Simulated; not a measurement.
# WO (triplet): correlated methods under varied settings

What do other methods and options give for WO (triplet) at this geometry, and how long do they take?

Computed with an electronic-structure code, Gaussian basis. Level: the settings change from run to run.

22 further runs of the same task are left out: 6 that didn't finish, 16 set aside as unsound or not needed.

## (1) The geometry

The geometry is a PBE0/def2-TZVP stationary point (not a proven minimum) of the parent state, kept for this charge and spin. No spin-orbit coupling is included. Elements past krypton take def2 core potentials.

2 atoms, charge 0, spin multiplicity 3.

Atoms are counted from 1 here; the program's logs count them from 0.

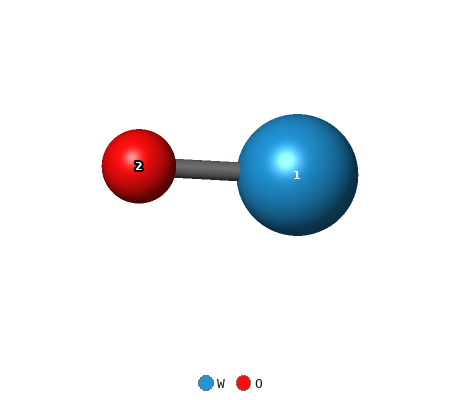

The structure; tungsten blue, oxygen red; atoms are numbered from 1 in the order of the file.

## (2) MP2 on UHF/def2-SVPD

in.yaml

```yaml
crystal:
  periodic: [false, false, false]
  atoms:
    - {symbol: W, position_ang: [0.000000, 0.000000, 0.000000]}
    - {symbol: O, position_ang: [0.000000, 0.000000, 1.703200]}
basis:
  gaussian: {orbitals: def2-SVPD}
magnetization: {spin_polarized: true, initial_magnetization: 2}
correlation: {method: mp2, electrons: outside_noble_gas}
scf: {lower_state_search: light}
```

On the command line:

```console
$ dft run in.yaml --threads 1 --pin off --events-out ev --progress --plain --max-ram 2393MiB
```

The log of the run:

```text
Functional definition: HF
  name "HF"
  cite "Fock, Z. Phys. 61, 126 (1930) doi:10.1007/BF01340294"
  parent pbe
  exchange = exact_x
  correlation = 0
541 factors; integrals over basis functions are off by at most 6.0e-4 eV
mean field evaluation 1: about -3834.2284 eV, gradient 3.6e1 eV
mean field evaluation 2: about -3834.3146 eV, gradient 3.6e1 eV
mean field evaluation 4: about -3840.1089 eV, gradient 2.8e0 eV
mean field evaluation 8: about -3840.5823 eV, gradient 8.3e-1 eV
mean field evaluation 16: about -3840.6531 eV, gradient 1.3e-5 eV
mean field evaluation 32: about -3839.1123 eV, gradient 1.8e-3 eV
mean field evaluation 64: about -3840.2885 eV, gradient 4.3e0 eV
mean field evaluation 96: about -3840.6514 eV, gradient 7.7e-2 eV
mean field evaluation 128: about -3839.7072 eV, gradient 5.7e-1 eV
mean field evaluation 160: about -3834.7762 eV, gradient 1.3e1 eV
mean field evaluation 192: about -3839.0630 eV, gradient 3.8e0 eV
mean field evaluation 224: about -3823.2761 eV, gradient 6.7e1 eV
mean field -3840.65310626 eV, -141.1413983668 hartree, gradient 1.7e-6 eV, S^2 2.598059; 16 other end points of the search recorded, 0 dependent functions left out
5 core orbitals not correlated: weight in the atoms' cores, before any rotation towards them, 0.973 or more for the frozen orbitals, at most 0.022 for the correlated occupied ones
reference -3840.65310626 eV, -141.1413983668 hartree; 7, 5 occupied and 46, 48 virtual orbitals, 541 factors
second order -9.07396135 eV of doubles, -0.00000000 eV of singles
Total energy: -3849.72706761 eV, -141.4748602960 hartree
```

Run time: 2.7 s. Hardware: 1 thread of Arm Neoverse V2, shared host.

From the report: ⟨S²⟩ of the determinant 2.598 (pure triplet: 2.00). The determinant is far from a pure spin state, so its energy mixes those of several spin states (harmless only where they are near-degenerate, as at dissociation).

## (3) BCCD(T)/def2-SVP

in.yaml

```yaml
crystal:
  periodic: [false, false, false]
  atoms:
    - {symbol: W, position_ang: [0.000000, 0.000000, 0.000000]}
    - {symbol: O, position_ang: [0.000000, 0.000000, 1.703200]}
basis:
  gaussian: {orbitals: def2-SVP, fitting: {mean_field: def2-universal-jkfit}}
magnetization: {spin_polarized: true, initial_magnetization: 2}
hamiltonian: {xc: {name: B3LYP}}
correlation: {method: bccd_t, electrons: outside_noble_gas, diis_vectors: 12}
```

Launched as before.

The log of the run, cut to the lines that bear on the results:

```text
Functional definition: B3LYP
  name "B3LYP"
  cite "Stephens, Devlin, Chabalowski & Frisch, J. Phys. Chem. 98, 11623 (1994) doi:10.1021/j100096a001"
  cite "Becke, Phys. Rev. A 38, 3098 (1988) doi:10.1103/PhysRevA.38.3098"
  cite "Lee, Yang & Parr, Phys. Rev. B 37, 785 (1988) doi:10.1103/PhysRevB.37.785"
  cite "Vosko, Wilk & Nusair, Can. J. Phys. 58, 1200 (1980) doi:10.1139/p80-159"
[...]
304 factors; integrals over basis functions are off by at most 9.5e-2 eV
[...]
mean field -3869.63434180 eV, -142.2064391290 hartree, gradient 2.6e-6 eV, S^2 2.046971; 4 other end points of the search recorded, 0 dependent functions left out
5 core orbitals not correlated: weight in the atoms' cores, before any rotation towards them, 0.972 or more for the frozen orbitals, at most 0.023 for the correlated occupied ones
reference -3839.51126740 eV, -141.0994365627 hartree; 7, 5 occupied and 34, 36 virtual orbitals, 304 factors
second order -10.77371289 eV of doubles, -0.57227421 eV of singles
cycle   1  -7.29883121 eV  change     4.0e0 eV  update   3.2e-1
[...]
cycle  15  -9.55122020 eV  change   -2.4e-6 eV  update   1.3e-5
perturbative correction -0.76260000 eV, -0.0280250332 hartree
Total energy: -3849.82508760 eV, -141.4784624642 hartree
```

Wall time 3.2 s (1 thread of Arm Neoverse V2, shared host).

From the report: ⟨S²⟩ of the determinant 2.047 (pure triplet: 2.00); correlation -10.3138 eV; largest double amplitude 0.08.

## (4) CCSD on ROHF/def2-SVP

in.yaml

```yaml
crystal:
  periodic: [false, false, false]
  atoms:
    - {symbol: W, position_ang: [0.000000, 0.000000, 0.000000]}
    - {symbol: O, position_ang: [0.000000, 0.000000, 1.703200]}
basis:
  gaussian: {orbitals: def2-SVP}
magnetization: {spin_polarized: false, initial_magnetization: 2}
correlation: {method: ccsd, electrons: valence}
```

Same command.

The log of the run, cut to the lines that bear on the results:

```text
Functional definition: HF
  name "HF"
  cite "Fock, Z. Phys. 61, 126 (1930) doi:10.1007/BF01340294"
  parent pbe
[...]
443 factors; integrals over basis functions are off by at most 9.6e-4 eV
[...]
mean field -3839.88155158 eV, -141.1130442555 hartree, gradient 4.0e-6 eV, S^2 2.000000; 26 other end points of the search recorded, 0 dependent functions left out
[...]
determinant -3839.88155158 eV, -141.1130442555 hartree, with singles and doubles -3852.55444796 eV, -141.5787646073 hartree
determinant -3838.91991085 eV, -141.0777046105 hartree, with singles and doubles -3851.12517942 eV, -141.5262399571 hartree
determinant -3838.59955488 eV, -141.0659317457 hartree, with singles and doubles -3850.93989995 eV, -141.5194310625 hartree
determinant -3838.53403692 eV, -141.0635240048 hartree, with singles and doubles -3850.92689755 eV, -141.5189532330 hartree
[...]
determinant -3836.64554456 eV, -140.9941231907 hartree, with singles and doubles -3848.70954815 eV, -141.4374671456 hartree
determinant -3836.46378284 eV, -140.9874435708 hartree, with singles and doubles -3848.54952940 eV, -141.4315865648 hartree
determinant -3836.28762966 eV, -140.9809700607 hartree, with singles and doubles -3848.25030302 eV, -141.4205901982 hartree
unrestricted determinant -3840.39040275 eV, -141.1317441910 hartree, S^2 2.5275
1 core orbitals not correlated: weight in the atoms' cores, before any rotation towards them, 1.000 or more for the frozen orbitals, at most 0.000 for the correlated occupied ones
reference -3839.88155158 eV, -141.1130442555 hartree; 11, 9 occupied and 34, 36 virtual orbitals, 443 factors
second order -13.33035657 eV of doubles, -0.09813757 eV of singles
cycle   1  -12.68127850 eV  change   -8.4e-3 eV  update   4.7e-3
[...]
cycle  10  -12.68224403 eV  change   -4.7e-6 eV  update   1.2e-5
Total energy: -3852.56379561 eV, -141.5791081272 hartree
```

Wall time 15 s (1 thread of Arm Neoverse V2, shared host).

From the report: correlation -12.6822 eV; T1 0.041; largest double amplitude 0.08.

## (5) BCCD(T) on ROHF/def2-SVP

Edit in.yaml of step 4 so:

```diff
@@ -8,2 +8,2 @@
 magnetization: {spin_polarized: false, initial_magnetization: 2}
-correlation: {method: ccsd, electrons: valence}
+correlation: {method: bccd_t, electrons: outside_noble_gas}
```

Same command.

The log of the run, cut to the lines that bear on the results:

```text
Functional definition: HF
  name "HF"
  cite "Fock, Z. Phys. 61, 126 (1930) doi:10.1007/BF01340294"
  parent pbe
[...]
443 factors; integrals over basis functions are off by at most 9.6e-4 eV
[...]
mean field -3839.88155158 eV, -141.1130442555 hartree, gradient 4.0e-6 eV, S^2 2.000000; 26 other end points of the search recorded, 0 dependent functions left out
[...]
determinant -3839.88155158 eV, -141.1130442555 hartree, with singles and doubles -3849.16332185 eV, -141.4541430213 hartree
determinant -3838.91991085 eV, -141.0777046105 hartree, with singles and doubles -3847.81314541 eV, -141.4045249525 hartree
determinant -3838.59955488 eV, -141.0659317457 hartree, with singles and doubles -3847.54930924 eV, -141.3948291518 hartree
determinant -3838.53403692 eV, -141.0635240048 hartree, with singles and doubles -3847.53302425 eV, -141.3942306895 hartree
[...]
determinant -3836.64554456 eV, -140.9941231907 hartree, with singles and doubles -3845.50764827 eV, -141.3197994951 hartree
determinant -3836.46378284 eV, -140.9874435708 hartree, with singles and doubles -3845.36605320 eV, -141.3145959722 hartree
determinant -3836.28762966 eV, -140.9809700607 hartree, with singles and doubles -3844.97316652 eV, -141.3001576532 hartree
unrestricted determinant -3840.39040275 eV, -141.1317441910 hartree, S^2 2.5275
5 core orbitals not correlated: weight in the atoms' cores, before any rotation towards them, 0.979 or more for the frozen orbitals, at most 0.016 for the correlated occupied ones
reference -3839.88155158 eV, -141.1130442555 hartree; 7, 5 occupied and 34, 36 virtual orbitals, 443 factors
second order -9.63930658 eV of doubles, -0.06064481 eV of singles
cycle   1  -9.08046811 eV  change    2.0e-1 eV  update   6.4e-2
[...]
cycle  13  -9.18185595 eV  change   -9.4e-6 eV  update   1.1e-5
perturbative correction -0.75227356 eV, -0.0276455434 hartree
Total energy: -3849.81568109 eV, -141.4781167813 hartree
```

It took 11 s on 1 thread of Arm Neoverse V2, shared host.

From the report: correlation -9.9341 eV; largest double amplitude 0.08.

## (6) CCSD(T) on UHF/def2-SVP

in.yaml

```yaml
crystal:
  periodic: [false, false, false]
  atoms:
    - {symbol: W, position_ang: [0.000000, 0.000000, 0.000000]}
    - {symbol: O, position_ang: [0.000000, 0.000000, 1.703200]}
basis:
  gaussian: {orbitals: def2-SVP}
magnetization: {spin_polarized: true, initial_magnetization: 2}
correlation: {method: ccsd_t, electrons: outside_noble_gas}
accuracy: high
```

Launched as before.

The log of the run, cut to the lines that bear on the results:

```text
Functional definition: HF
  name "HF"
  cite "Fock, Z. Phys. 61, 126 (1930) doi:10.1007/BF01340294"
  parent pbe
[...]
886 factors; integrals over basis functions are off by at most 3.5e-9 eV
[...]
mean field -3840.39054020 eV, -141.1317492423 hartree, gradient 4.2e-8 eV, S^2 2.527522; 26 other end points of the search recorded, 0 dependent functions left out
determinant -3840.39054020 eV, -141.1317492423 hartree, with singles and doubles -3849.22527016 eV, -141.4564195800 hartree
determinant -3839.28991171 eV, -141.0913018910 hartree, with singles and doubles -3847.87666806 eV, -141.4068593667 hartree
determinant -3839.05372749 eV, -141.0826222810 hartree, with singles and doubles -3847.86438794 eV, -141.4064080808 hartree
determinant -3839.02078833 eV, -141.0814117895 hartree, with singles and doubles -3847.59078593 eV, -141.3963533923 hartree
[...]
determinant -3837.22268605 eV, -141.0153327495 hartree, with singles and doubles -3845.63277934 eV, -141.3243979771 hartree
determinant -3837.19934404 eV, -141.0144749464 hartree, with singles and doubles -3846.04913854 eV, -141.3396988955 hartree
determinant -3836.96504040 eV, -141.0058644464 hartree, with singles and doubles -3843.84117784 eV, -141.2585578366 hartree
5 core orbitals not correlated: weight in the atoms' cores, before any rotation towards them, 0.973 or more for the frozen orbitals, at most 0.022 for the correlated occupied ones
reference -3840.39054020 eV, -141.1317492423 hartree; 7, 5 occupied and 34, 36 virtual orbitals, 886 factors
second order -8.86898650 eV of doubles, -0.00000000 eV of singles
cycle   1  -8.83713693 eV  change   -2.4e-3 eV  update   7.1e-3
[...]
cycle  28  -8.85253409 eV  change  -2.1e-10 eV  update  3.3e-10
perturbative correction -0.54452770 eV, -0.0200110240 hartree
Total energy: -3849.78760199 eV, -141.4770848934 hartree
```

Wall time 18 s (1 thread of Arm Neoverse V2, shared host).

From the report: ⟨S²⟩ of the determinant 2.528 (pure triplet: 2.00); correlation -9.3971 eV; T1 0.069; largest double amplitude 0.09. The determinant is far from a pure spin state, so its energy mixes those of several spin states (harmless only where they are near-degenerate, as at dissociation).

## (7) All runs side by side

```csv
level,correlated,functions,energy (eV),time
MP2 on UHF/def2-SVPD,outside noble gas,58,-3849.7271,2.7 s
BCCD(T)/def2-SVP (on B3LYP orbitals),outside noble gas,46,-3849.8251,3.2 s
CCSD on ROHF/def2-SVP,valence,46,-3852.5638,15 s
BCCD(T) on ROHF/def2-SVP,outside noble gas,46,-3849.8157,11 s
CCSD(T) on UHF/def2-SVP,outside noble gas,46,-3849.7876,18 s
```

## (8) What came out

```
quantity                          value
    runs                              5
quickest    MP2 on UHF/def2-SVPD, 2.7 s
 slowest  CCSD(T) on UHF/def2-SVP, 18 s
```

Total energies in different bases, with other cores or another treatment of relativity can't be set against each other. CCSD(T) on UHF/def2-SVP took 7 times as long as MP2 on UHF/def2-SVPD; the jobs differ in more than the method.
